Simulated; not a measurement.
**MgO: relaxing cell and atoms**

Aim: for MgO, 3 runs in a chain (relaxing cell and atoms).

Computed with an electronic-structure code (DFT PBE, scalar-relativistic, plane waves, PAW, unless a step's input says otherwise).

**The experiment to reproduce.**

From “Disentangling orbital and spin exchange interactions for Co^2+ on a rocksalt lattice”, 2018, arxiv:1807.05012, for a powder of MgO at 300 K: lattice constant a 4.2118 ± 0.0001 Å.

The runs below are set against these values where they give the same quantity.

## Step 1: The system as given

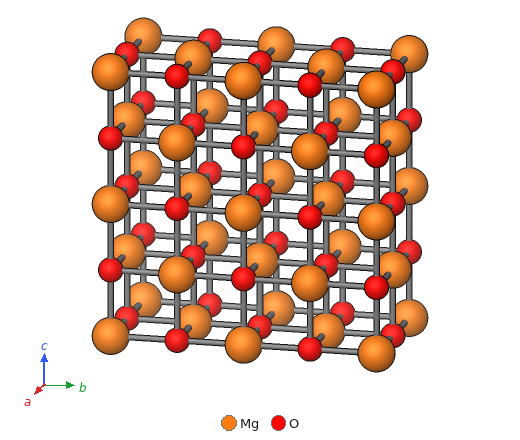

The starting structure, seen slightly off an axis (magnesium orange, oxygen red). 1×2×2 cells are drawn. Atoms on the faces are drawn again on the opposite ones.

As a file:

```xyz
8
Lattice="4.2100 0.0000 0.0000 0.0000 4.2100 0.0000 0.0000 0.0000 4.2100" Properties=species:S:1:pos:R:3 pbc="T T T"
Mg    0.0000    0.0000    0.0000
Mg    0.0000    2.1050    2.1050
Mg    2.1050    0.0000    2.1050
Mg    2.1050    2.1050    0.0000
O     2.1050    0.0000    0.0000
O     2.1050    2.1050    2.1050
O     0.0000    0.0000    2.1050
O     0.0000    2.1050    0.0000
```

## Step 2: Relaxing cell and atoms: MgO, no spin

Input file input.yaml:

```yaml
crystal:
  lattice:
    - [4.21, 0.0, 0.0]
    - [0.0, 4.21, 0.0]
    - [0.0, 0.0, 4.21]
  atoms:
    - { symbol: Mg, position: [0.0, 0.0, 0.0] }
    - { symbol: Mg, position: [0.0, 0.5, 0.5] }
    - { symbol: Mg, position: [0.5, 0.0, 0.5] }
    - { symbol: Mg, position: [0.5, 0.5, 0.0] }
    - { symbol: O, position: [0.5, 0.0, 0.0] }
    - { symbol: O, position: [0.5, 0.5, 0.5] }
    - { symbol: O, position: [0.0, 0.0, 0.5] }
    - { symbol: O, position: [0.0, 0.5, 0.0] }
scf:
  occupations: { method: methfessel_paxton, width: 0.1 }
output:
  forces: true
  stress: true
  eigenvalues: true
  write_density: true
  write_potential: true
  elf: true
  volumetric_format: npy
kpoints:
  mp_grid: { grid: [8, 8, 8] }
hamiltonian:
  xc: pbe
relax:
  f_tol: 0.01
  adjacent_minimum: "off"
  cell: { stress_tol: 0.05, fix: [shape] }
```

Started as:

```bash
dft run input.yaml --threads 4 --pin off --max-ram 14336MiB --backend cpu --events-out ev --progress --plain --runs-dir out
```

Output:

```text
Warning: RAYON_NUM_THREADS=4 ignored (pool sized by the plan → 4); use --threads N
Engine: dft, x86_64-unknown-linux-gnu
Pseudopotentials: kind: paw
Pseudopotential: Mg, paw, valence charge 10, recommended cutoff 420 eV (normal), Mg.paw
Pseudopotential: O, paw, valence charge 6, recommended cutoff 420 eV (normal), O.paw
Functional definition: PBE
  parameter kappa = 0.804
  parameter beta = 0.06672455060314922
  exchange = pbe_x(kappa = kappa, mu = beta*pi^2/3)
  correlation = pbe_c(beta = beta)
Crystal: 8 atoms, lattice volume = 74.618 Å³
Basis set: ecut = 420 eV, 1419 PW (Γ), exchange–correlation on 60×60×60 points (8 copies of the dense FFT grid, shifted against one another)
Bands: 40, of which v1, the nominal top of the filled ones, is band 32 counted from 1 (31 counted from 0)
Symmetry: 192 space group operations
Space group: Fm-3m (ITA 225), of the structure as read, at distance tolerance 4.2e-5 Å
k-points: 35 of 512
Non-local potential: Mg, projectors of the file, l = 0: 3, l = 1: 2, l = 2: 1
Non-local potential: O, projectors of the file, l = 0: 2, l = 1: 2, l = 2: 1
PAW form: soft (Blöchl's): semilocal exchange-correlation on the pseudo side does not see the compensation charge
PAW one-centre angular grid: Mg, 110 points (default); XC on 64 Gauss nodes
PAW one-centre angular grid: O, 110 points (default); XC on 64 Gauss nodes
Initial density: superposition of atomic densities (neutral atoms: chi_scale 0, normalization atom), corrected by the library's trained network
Initial wavefunctions: pseudopotential atomic-orbital guess
Functional: x = pbe(κ = 0.804, μ = 0.2195149727645171), c = pbe(β = 0.06672455060314922)
SCF iter   1: F=—  HF=-9976.521401 eV  |F-HF|=—  |Δ(HF+E_count)|=         —  Δρ=5.46e-4  dr2=2.66e-5  ethr=1.77e-3  ⟨swp⟩=5.9  Hψ=5797  notcnv=0
preconditioner: auto → Resta (q_TF=auto, 2.659 Å⁻¹)  ε∞=3.3  [insulator: Δε(μ)=4.757 eV  Ē_g=15.930 eV  σ=0.100 eV  W_gap=1.00  n_scr=26 (ndim 8)  ℏωp=24.3 eV  f_vac=0.000  D(μ)=-0.00/eV (n_scr^D=0)  ε∞_Penn≈3.3]
SCF iter   2: F=—  HF=-9976.520191 eV  |F-HF|=—  |Δ(HF+E_count)|=   1.21e-3  S|Δr|=    0.00e0  Δρ=3.21e-4  dr2=2.06e-5  ethr=4.15e-8  ⟨swp⟩=3.1  Hψ=3499  notcnv=0  defer=1
SCF iter   3: F=—  HF=-9976.520318 eV  |F-HF|=—  |Δ(HF+E_count)|=   1.27e-4  S|Δr|=    0.00e0  Δρ=1.57e-4  dr2=4.28e-6  ethr=3.21e-8  ⟨swp⟩=3.0  Hψ=2445  notcnv=0  defer=1
SCF iter   4: F=—  HF=-9976.520360 eV  |F-HF|=—  |Δ(HF+E_count)|=   4.13e-5  S|Δr|=    0.00e0  Δρ=3.11e-5  dr2=4.83e-7  ethr=6.69e-9  ⟨swp⟩=2.0  Hψ=2275  notcnv=0  defer=1
SCF iter   5: F=-9976.520360 eV  HF=-9976.520360 eV  |F-HF|=2.02e-7  |Δ(HF+E_count)|=   2.38e-7  S|Δr|=    0.00e0  Δρ=1.72e-5  dr2=5.72e-8  ethr=1.56e-10  ⟨swp⟩=9.2  Hψ=9046  notcnv=0
SCF 1 converged in 5 iterations: F = -9976.520360 eV  dr2 = 5.72e-8
relax step   1: F+E_penalty+E_count = -9976.52036014 eV  Δ(F+E_penalty+E_count) = +0.000e0 eV  max|allowed force component| = 9.955e-30 eV/Å  Δτ_max = 0.0000 Å  P = +4.931 GPa  Ω = 74.618 Å³  fix = [alpha, beta, gamma, b/a, c/a]  (5 SCF iters, dr2 threshold 1.00e-7 eV, accepted)
Crystal: 8 atoms, lattice volume = 75.607 Å³
Initial density: handed on by an earlier stage of this run
Initial wavefunctions: those handed on with the density
iter 1 solved again at ethr=1.86e-6 eV; its pass at ethr=3.10e-3 eV (dr2=1.19e-3 eV) is discarded
SCF iter   1: F=—  HF=-9976.541900 eV  |F-HF|=—  |Δ(HF+E_count)|=         —  Δρ=1.39e-3  dr2=1.14e-3  ethr=1.86e-6  ⟨swp⟩=1.6  Hψ=5746  notcnv=0
preconditioner: auto → Resta (q_TF=auto, 2.654 Å⁻¹)  ε∞=3.3  [insulator: Δε(μ)=4.627 eV  Ē_g=15.797 eV  σ=0.100 eV  W_gap=1.00  n_scr=26 (ndim 8)  ℏωp=24.2 eV  f_vac=0.000  D(μ)=-0.00/eV (n_scr^D=0)  ε∞_Penn≈3.3]
SCF iter   2: F=—  HF=-9976.541579 eV  |F-HF|=—  |Δ(HF+E_count)|=   3.21e-4  S|Δr|=    0.00e0  Δρ=3.84e-4  dr2=7.22e-5  ethr=1.78e-6  ⟨swp⟩=2.0  Hψ=1911  notcnv=0
SCF iter   3: F=—  HF=-9976.539955 eV  |F-HF|=—  |Δ(HF+E_count)|=   1.62e-3  S|Δr|=    0.00e0  Δρ=2.20e-4  dr2=2.69e-5  ethr=1.13e-7  ⟨swp⟩=3.0  Hψ=2510  notcnv=0
SCF iter   4: F=-9976.539969 eV  HF=-9976.539968 eV  |F-HF|=5.71e-7  |Δ(HF+E_count)|=   1.32e-5  S|Δr|=    0.00e0  Δρ=3.43e-5  dr2=7.35e-7  ethr=1.25e-9  ⟨swp⟩=7.5  Hψ=9195  notcnv=0
SCF 2 converged in 4 iterations: F = -9976.539969 eV  dr2 = 7.35e-7
relax step   2: F+E_penalty+E_count = -9976.53996865 eV  Δ(F+E_penalty+E_count) = -1.961e-2 eV  max|allowed force component| = 3.581e-29 eV/Å  Δτ_max = 0.0000 Å  P = +2.661 GPa  Ω = 75.607 Å³  energy of the carried Pulay correction = -3.740e-3 eV  fix = [alpha, beta, gamma, b/a, c/a]  (4 SCF iters, dr2 threshold 8.00e-7 eV, accepted)
Crystal: 8 atoms, lattice volume = 76.799 Å³
Basis set: ecut = 420 eV, 1503 PW (Γ), exchange–correlation on 60×60×60 points (8 copies of the dense FFT grid, shifted against one another)
iter 1 solved again at ethr=2.57e-6 eV; its pass at ethr=3.10e-3 eV (dr2=1.64e-3 eV) is discarded
SCF iter   1: F=—  HF=-9976.547812 eV  |F-HF|=—  |Δ(HF+E_count)|=         —  Δρ=1.62e-3  dr2=1.58e-3  ethr=2.57e-6  ⟨swp⟩=1.1  Hψ=5751  notcnv=0
preconditioner: auto → Resta (q_TF=auto, 2.647 Å⁻¹)  ε∞=3.3  [insulator: Δε(μ)=4.478 eV  Ē_g=15.642 eV  σ=0.100 eV  W_gap=1.00  n_scr=26 (ndim 8)  ℏωp=24.0 eV  f_vac=0.000  D(μ)=-0.00/eV (n_scr^D=0)  ε∞_Penn≈3.3]
SCF iter   2: F=—  HF=-9976.547390 eV  |F-HF|=—  |Δ(HF+E_count)|=   4.21e-4  S|Δr|=    0.00e0  Δρ=4.70e-4  dr2=1.14e-4  ethr=2.47e-6  ⟨swp⟩=2.0  Hψ=1883  notcnv=0
SCF iter   3: F=—  HF=-9976.545653 eV  |F-HF|=—  |Δ(HF+E_count)|=   1.74e-3  S|Δr|=    0.00e0  Δρ=2.68e-4  dr2=4.22e-5  ethr=1.78e-7  ⟨swp⟩=3.0  Hψ=2632  notcnv=0
SCF iter   4: F=—  HF=-9976.545674 eV  |F-HF|=—  |Δ(HF+E_count)|=   2.13e-5  S|Δr|=    0.00e0  Δρ=4.15e-5  dr2=1.08e-6  ethr=6.59e-8  ⟨swp⟩=2.0  Hψ=1828  notcnv=0
SCF iter   5: F=-9976.545675 eV  HF=-9976.545675 eV  |F-HF|=2.64e-8  |Δ(HF+E_count)|=   1.06e-6  S|Δr|=    0.00e0  Δρ=6.44e-6  dr2=1.52e-8  ethr=1.25e-9  ⟨swp⟩=9.0  Hψ=8782  notcnv=0
SCF 3 converged in 5 iterations: F = -9976.545675 eV  dr2 = 1.52e-8
relax step   3: F+E_penalty+E_count = -9976.54567507 eV  Δ(F+E_penalty+E_count) = -5.706e-3 eV  max|allowed force component| = 2.087e-29 eV/Å  Δτ_max = 0.0000 Å  P = +0.097 GPa  Ω = 76.799 Å³  energy of the carried Pulay correction = -8.187e-3 eV  fix = [alpha, beta, gamma, b/a, c/a]  (5 SCF iters, dr2 threshold 8.00e-7 eV, accepted)
[... 8 lines left out ...]
relax step   4: F+E_penalty+E_count = -9976.54551967 eV  Δ(F+E_penalty+E_count) = +1.554e-4 eV  max|allowed force component| = 1.408e-29 eV/Å  Δτ_max = 0.0000 Å  P = +0.002 GPa  Ω = 76.845 Å³  energy of the carried Pulay correction = -8.357e-3 eV  fix = [alpha, beta, gamma, b/a, c/a]  (4 SCF iters, dr2 threshold 2.35e-8 eV, accepted)
[... 9 lines left out ...]
relax step   5: F+E_penalty+E_count = -9976.55584569 eV  Δ(F+E_penalty+E_count) = -1.033e-2 eV  max|allowed force component| = 1.857e-29 eV/Å  Δτ_max = 0.0000 Å  P = +0.248 GPa  Ω = 76.845 Å³  fix = [alpha, beta, gamma, b/a, c/a]  stress off target by 2.48e-1 GPa on what of the cell is left free  SCF on the basis re-selected at this cell (its energy is not comparable with the rows above)  (6 SCF iters)
[... 9 lines left out ...]
relax step   6: F+E_penalty+E_count = -9976.55548948 eV  Δ(F+E_penalty+E_count) = +3.562e-4 eV  max|allowed force component| = 5.414e-29 eV/Å  Δτ_max = 0.0000 Å  P = +0.009 GPa  Ω = 76.965 Å³  energy of the carried Pulay correction = -4.525e-4 eV  fix = [alpha, beta, gamma, b/a, c/a]  (4 SCF iters, dr2 threshold 1.54e-7 eV, accepted)
iter 1 solved again at ethr=5.34e-9 eV; its pass at ethr=3.10e-3 eV (dr2=3.42e-6 eV) is discarded
SCF iter   1: F=—  HF=-9976.557520 eV  |F-HF|=—  |Δ(HF+E_count)|=         —  Δρ=3.08e-5  dr2=1.98e-7  ethr=5.34e-9  ⟨swp⟩=3.3  Hψ=9799  notcnv=0
SCF iter   2: F=—  HF=-9976.555795 eV  |F-HF|=—  |Δ(HF+E_count)|=   1.73e-3  S|Δr|=    0.00e0  Δρ=1.99e-5  dr2=1.14e-7  ethr=3.10e-10  ⟨swp⟩=4.0  Hψ=3745  notcnv=0
SCF iter   3: F=—  HF=-9976.555795 eV  |F-HF|=—  |Δ(HF+E_count)|=   1.19e-8  S|Δr|=    0.00e0  Δρ=1.15e-5  dr2=3.35e-8  ethr=1.78e-10  ⟨swp⟩=2.4  Hψ=2598  notcnv=0
SCF iter   4: F=—  HF=-9976.555795 eV  |F-HF|=—  |Δ(HF+E_count)|=   2.16e-8  S|Δr|=    0.00e0  Δρ=3.10e-6  dr2=3.10e-9  ethr=5.24e-11  ⟨swp⟩=2.2  Hψ=2403  notcnv=0
SCF iter   5: F=—  HF=-9976.555795 eV  |F-HF|=—  |Δ(HF+E_count)|=   2.85e-9  S|Δr|=    0.00e0  Δρ=2.83e-6  dr2=2.02e-9  ethr=4.84e-12  ⟨swp⟩=2.0  Hψ=2520  notcnv=0
SCF iter   6: F=—  HF=-9976.555795 eV  |F-HF|=—  |Δ(HF+E_count)|=  7.00e-10  S|Δr|=    0.00e0  Δρ=1.25e-6  dr2=3.08e-10  ethr=3.16e-12  ⟨swp⟩=2.7  Hψ=2751  notcnv=0
SCF iter   7: F=-9976.555795 eV  HF=-9976.555795 eV  |F-HF|=3.09e-11  |Δ(HF+E_count)|=  4.00e-10  S|Δr|=    0.00e0  Δρ=4.78e-7  dr2=4.69e-11  ethr=1.00e-12  ⟨swp⟩=3.9  Hψ=6523  notcnv=0
SCF 7 converged in 7 iterations: F = -9976.555795 eV  dr2 = 4.69e-11
relax step   7: F+E_penalty+E_count = -9976.55579503 eV  Δ(F+E_penalty+E_count) = -3.055e-4 eV  max|allowed force component| = 4.229e-29 eV/Å  Δτ_max = 0.0000 Å  P = +0.014 GPa  Ω = 76.965 Å³  fix = [alpha, beta, gamma, b/a, c/a]  stress off target by 1.39e-2 GPa on what of the cell is left free  SCF on the basis re-selected at this cell (its energy is not comparable with the rows above)  (7 SCF iters)
basis re-selected at this cell: Δ(F+E_penalty+E_count) = -3.055e-4 eV, ΔP = +0.005 GPa vs the last step (what re-selecting the basis moved, of the pressure what is left beyond the Pulay correction that the steps carried, after the strain that the cell walked since its last selection, with what the two solves' SCF thresholds leave and, on support functions, any second-order correction that the steps lacked; it is no measure of the basis error at this ecutwfc). This SCF's stress stands 1.39e-2 GPa from its target on what of the cell is left free (relax.cell.stress_tol is 5.00e-2 GPa) and its largest allowed force component is 4.23e-29 eV/Å (relax.f_tol is 1.00e-2 eV/Å): within both
SCF converged after 7 iterations
Stability not checked: this state was not tested for a lower state beside it, because cold or Methfessel-Paxton smearing, or corrected tetrahedra, fill the levels in a way that the test cannot read (fill_not_monotonic; see scf.lower_state_search)
Free energy (F): -9976.555795 eV
Harris-Foulkes:  -9976.555795 eV  (|F-HF|=3.09e-11)
Internal energy: -9976.555795 eV  (E = F + TS)
E sigma→0 (E₀):  -9976.555795 eV
Fermi energy:    10.006816 eV
Step filling:    the computed levels leave a gap of 4.4615 eV = 44.6 smearing widths at the electron count; against every level under it full and every level over it empty, smearing changes F+E_penalty+E_count by +1.45e-217 meV and its σ→0 estimate by -3.59e-215 meV
--- Per-component energies (eV) ---
  E_band       = -1194.562838
  E_kinetic    = 1020.024591
  E_local      = -6483.748419  (includes V_loc(G=0)·N_el)
  E_nonlocal   = 571.022163
  E_hartree    = 2243.819538
  E_xc         = -420.094571
  E_vxc        = -538.269509  (∫ρ·V_xc dr)
  E_paw        = -1800.575302  (= ΣΔE_a)
  E_vpaw       = -251.240427  (= ΣTr[D̂ρ^β])
  E_aug_tail   = 0.009885  (compensation charges beyond the density's cutoff)
  E_ewald      = -5107.013681
  E_smearing   = 0.000000  (= −TS)
  E_closure    = 0.000000  (closes the sum)
  Σ components = -9976.555795   (vs F -9976.555795, Δ=0.00e0)
--- Forces (eV/Å), atoms counted from 1 ---
  atom   1  Mg    -0.00000000     0.00000000    -0.00000000
  atom   2  Mg    -0.00000000     0.00000000    -0.00000000
  atom   3  Mg     0.00000000     0.00000000     0.00000000
  atom   4  Mg     0.00000000     0.00000000     0.00000000
  atom   5  O     -0.00000000    -0.00000000    -0.00000000
  atom   6  O     -0.00000000     0.00000000    -0.00000000
  atom   7  O     -0.00000000    -0.00000000     0.00000000
  atom   8  O     -0.00000000     0.00000000    -0.00000000
  max |Σ_I F_I| component: 2.88e-29 eV/Å
--- Stress (GPa, compression-positive) ---
        0.013909      -0.000000      -0.000000
       -0.000000       0.013909       0.000000
       -0.000000       0.000000       0.013909
  P = ⅓ Tr σ = 0.0139 GPa (0.139 kbar)
--- Band table (eV; the first three rows and the last of 35) ---
  k-point 0: bands = ["-64.6272", "-64.6173", "-64.6173", "-64.6173", "-31.4167", "-31.4167", "-31.4167", "-31.3774", "-31.3774", "-31.3774", "-31.3774", "-31.3774", "-31.3774", "-31.3517", "-31.3517", "-31.3517", "-9.3308", "-7.8766", "-7.8766", "-7.8766", "3.8408", "3.8408", "3.8408", "6.4748", "6.4748", "6.4748", "6.4748", "6.4748", "6.4748", "7.7748", "7.7748", "7.7748", "12.2363", "16.8819", "16.8819", "16.8819", "17.4502", "17.4502", "17.4502", "20.5720"]
  k-point 1: bands = ["-64.6268", "-64.6177", "-64.6173", "-64.6173", "-31.4152", "-31.4152", "-31.4145", "-31.3789", "-31.3789", "-31.3776", "-31.3776", "-31.3764", "-31.3764", "-31.3545", "-31.3527", "-31.3527", "-9.2764", "-7.9323", "-7.8681", "-7.8681", "3.9144", "3.9144", "3.9237", "6.3302", "6.3302", "6.4121", "6.4121", "6.5169", "6.5169", "7.4627", "7.7153", "7.7153", "12.5940", "17.0079", "17.1092", "17.1092", "17.4167", "17.6839", "17.6839", "20.4950"]
  k-point 2: bands = ["-64.6258", "-64.6187", "-64.6173", "-64.6173", "-31.4109", "-31.4109", "-31.4081", "-31.3831", "-31.3831", "-31.3782", "-31.3782", "-31.3736", "-31.3736", "-31.3622", "-31.3554", "-31.3554", "-9.1210", "-8.0910", "-7.8474", "-7.8474", "4.1312", "4.1312", "4.1764", "5.9491", "5.9491", "6.2636", "6.2636", "6.6387", "6.6387", "6.7534", "7.5520", "7.5520", "13.4463", "17.1585", "17.3851", "17.7073", "17.7073", "18.3182", "18.3182", "20.2564"]
  k-point 34: bands = ["-64.6197", "-64.6197", "-64.6197", "-64.6197", "-31.4280", "-31.4280", "-31.4280", "-31.4280", "-31.3595", "-31.3595", "-31.3595", "-31.3595", "-31.3595", "-31.3595", "-31.3595", "-31.3595", "-8.0886", "-8.0886", "-8.0886", "-8.0886", "3.2958", "3.2958", "3.2958", "3.2958", "7.1560", "7.1560", "7.1560", "7.1560", "7.1560", "7.1560", "7.1560", "7.1560", "15.5066", "15.5066", "15.5066", "15.5066", "20.0533", "20.0533", "20.0533", "20.0533"]
--- Relaxed structure (5 steps of the walk, 5 accepted, 2 SCFs on fresh bases) ---
  F+E_penalty+E_count = -9976.55579503 eV   max|allowed force component| = 4.229e-29 eV/Å   (the final SCF, on the basis selected at the relaxed cell)
  cell:  # Å, volume = 76.9649 Å³
    - [4.25367370072701, -2.625061363346804e-97, 8.906466149760985e-98]
    - [-2.625061363346804e-97, 4.25367370072701, 2.5555191336112844e-98]
    - [8.906466149760985e-98, 2.5555191336112844e-98, 4.25367370072701]
  atoms:
    - { symbol: Mg, position: [-5.360924355290319e-36, -1.131750697235829e-36, 4.169607831885072e-37] }
    - { symbol: Mg, position: [-7.267030792715634e-36, 0.5, 0.5] }
    - { symbol: Mg, position: [0.5, 1.0126190448834403e-36, 0.5] }
    - { symbol: Mg, position: [0.5, 0.5, 4.1696078318829065e-37] }
    - { symbol: O, position: [0.5, -8.934873925472498e-37, -4.765266093589287e-37] }
    - { symbol: O, position: [0.5, 0.5, 0.5] }
    - { symbol: O, position: [6.313977574002838e-36, 5.956582616582679e-38, 0.5] }
    - { symbol: O, position: [6.31397757400284e-36, 0.5, -3.871778701000462e-37] }
```

Run time: 6 s. Hardware: 4 threads of Intel Xeon 6975P-C (Granite Rapids), shared host; peak memory 0.47 GiB.

Step by step:

| step | E - E(step 1) (eV/cell) | largest force component (eV/Å) | pressure (GPa) | volume (Å³) |
| --- | --- | --- | --- | --- |
| 1 | 0.0000 | 0.0000 | 4.93 | 74.62 |
| 2 | -0.0196 | 0.0000 | 2.66 | 75.61 |
| 3 | -0.0253 | 0.0000 | 0.10 | 76.80 |
| 4 | -0.0252 | 0.0000 | 0.00 | 76.84 |
| 5 | -0.0355 | 0.0000 | 0.25 | 76.84 |
| 6 | -0.0351 | 0.0000 | 0.01 | 76.96 |
| 7 | -0.0354 | 0.0000 | 0.01 | 76.96 |

Step 1 is the start. Steps 5, 7 each repeat the geometry before them on a plane-wave basis chosen anew, so the energy can jump there without any move.

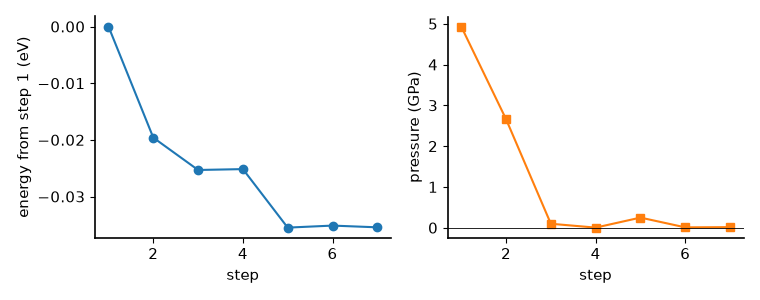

Energy and pressure along the relaxation.

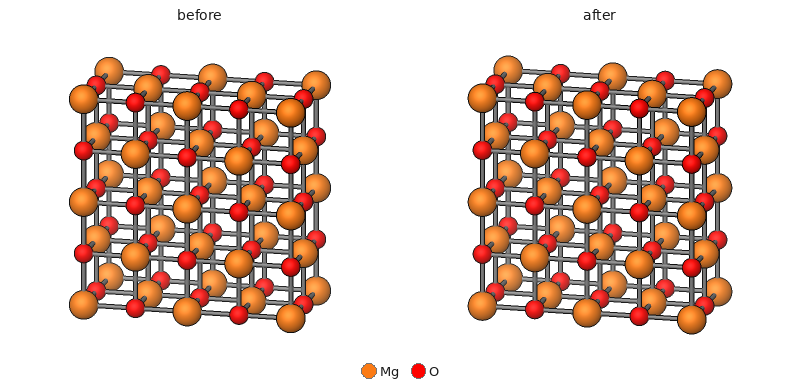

Before and after, at one scale. The change is too small to see at this scale.

|  | before | after | change |
| --- | --- | --- | --- |
| a (Å) | 4.210 | 4.254 | +1.0 % |
| b (Å) | 4.210 | 4.254 | +1.0 % |
| c (Å) | 4.210 | 4.254 | +1.0 % |
| volume (Å³/atom) | 9.33 | 9.62 | +3.1 % |
| shortest distance (Å) | 2.105 | 2.127 | +1.0 % |
| space group (0.01 Å) | Fm-3m | Fm-3m | same |

The run keeps the 192 symmetry operations of the start, so it could not have lowered the symmetry.

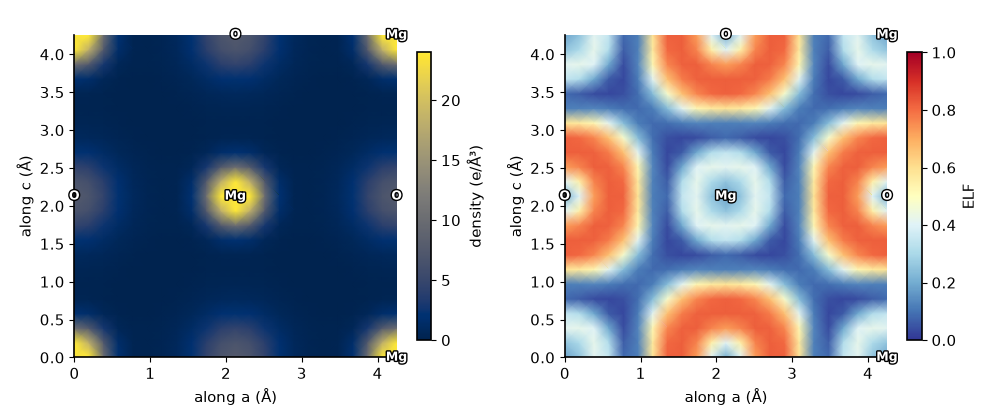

Density (left) and ELF (right) in a lattice plane of the grid's cell (edges 4.25 and 4.25 Å, at 0.000 of the third edge), which holds Mg and O. Only atoms in the plane are labelled; the density scale stops at 23.98 e/Å³. Both are smooth fields of the valence electrons: close to the nuclei they are not physical.

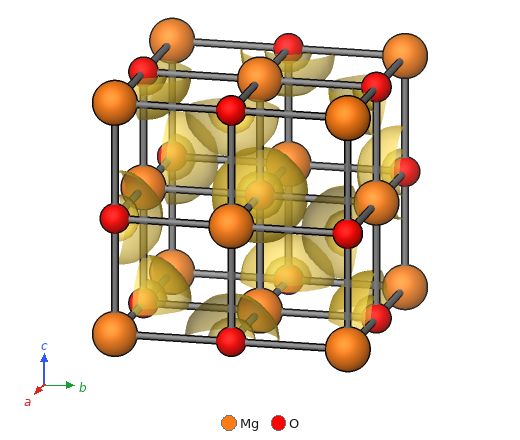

Surface of ELF = 0.76, drawn in one cell.

Maxima of ELF outside the ion cores: 0.82 in the shell around O, 0.6 Å from O.

[end of part 1 of 2]
